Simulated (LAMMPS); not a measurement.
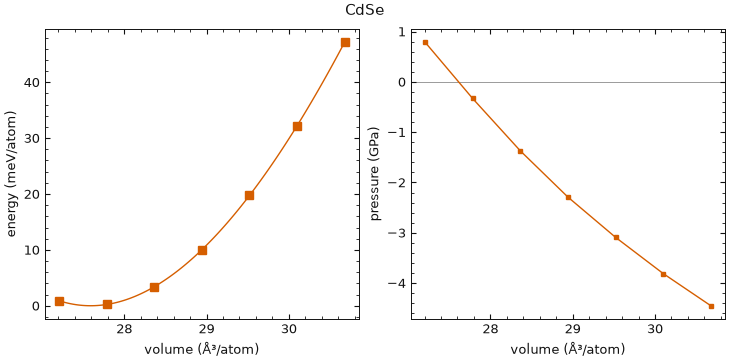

Energy and pressure against volume for CdSe, space group F-43m (No. 216).

A third-order Birch–Murnaghan fit gives V0 = 27.59 Å³/atom, B0 = 52.7 GPa and B′ = 4.3. The energy is 0.89 meV/atom at volume 27.21 Å³/atom and 47.18 meV/atom at 30.68 Å³/atom; the lowest computed point is at volume 27.78 Å³/atom (0.26 meV/atom), in a single well. The pressure falls from 0.79 GPa at volume 27.21 Å³/atom to −4.45 GPa at 30.68 Å³/atom, and changes sign near 27.61 Å³/atom.

Calculation (LAMMPS 22 Jul 2025 update 4): interatomic potential or force field; energies at scaled volumes of the given cell, shape and fractions fixed unless a setting frees them, counted from the fit's minimum, third-order Birch-Murnaghan fit.

```csv
setting,value
method,analytic-bond-order
potentials,CdTeSe.bop.table
```

Starting cell:
```xyz
2
Lattice="0.0000 3.0703 3.0703 3.0703 0.0000 3.0703 3.0703 3.0703 0.0000" Properties=species:S:1:pos:R:3 pbc="T T T"
Cd    0.0000    0.0000    0.0000
Se    1.5351    1.5351    1.5351
```

Run time: the LAMMPS run behind this took 0.17 s (wall time) on one thread of Arm Neoverse V1. Launch command: `lmp -in in.lammps -log none -nocite`. The host was shared with other jobs, which can slow a run.
